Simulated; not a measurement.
# Be vacancy in Be₂C: how the atoms around it move

A Be vacancy in Be₂C, a crystal with space group Fm3̄m: neutral, in a supercell of 80 atoms. The atoms were relaxed with PBE.

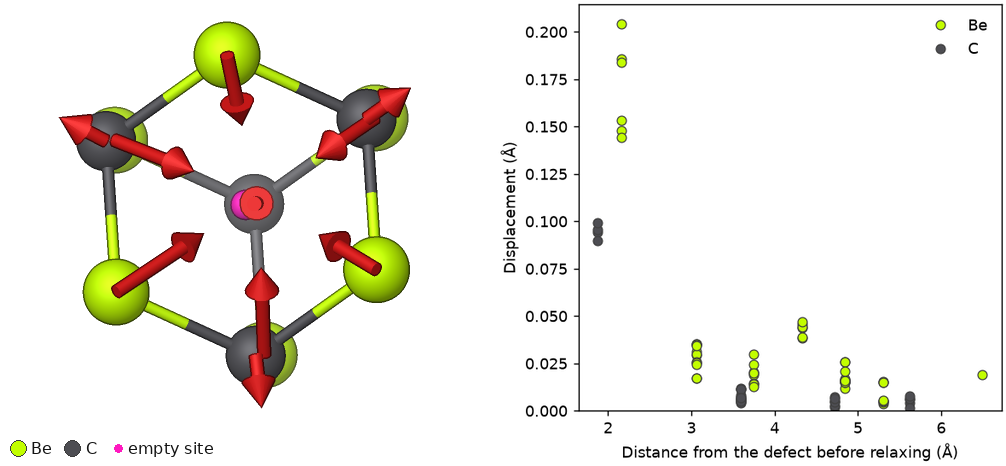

Left: the surroundings of the defect before relaxing, with arrows 7 times as long as the displacements. Right: how far each atom moves.

The nearest neighbours of the empty site are four C. Their distance from it grows from 1.87 to 1.97 Å on average. Six Be from farther out come as near as that, 1.96–2.02 Å away. The largest displacement is 0.20 Å; beyond 4.6 Å, half the shortest distance between a defect and its periodic image, no atom moves by more than 0.03 Å.

Cost of the run (relaxation of atoms, PBE, Be53C27, 80 atoms, k-mesh 1×1×1, cutoff 420 eV): 2.1 min of wall time on 2 threads of Arm Neoverse V2, shared host.
